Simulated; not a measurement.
# BN: infrared lines

BN, trigonal, space group R3m (No. 160), with a = 2.488 Å and c = 9.652 Å. Zone-centre modes computed with LDA by linear response. Each line is drawn with a width of 6 cm⁻¹, chosen for the plot; the lines are those of transverse modes, and the longitudinal ones of polar modes lie higher.

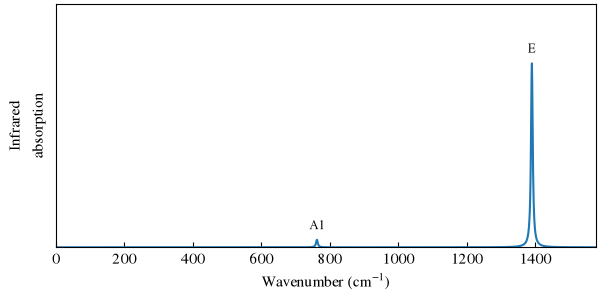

Of the 6 modes at the zone centre three are acoustic. The other 3 lie at two frequencies. The strongest infrared line is the E one at 1390.3 cm⁻¹.

| frequency (cm⁻¹) | modes | symmetry | infrared (strongest = 100) |
| --- | --- | --- | --- |
| 762.4 | 1 | A1 | 4.1 |
| 1390.3 | 2 | E | 100 |

Measured cost: 20 s on 4 threads of Arm Neoverse V2, shared host (DFPT phonons, LDA, BN, 2 atoms, k-mesh 9×9×9, cutoff 1142.9 eV).
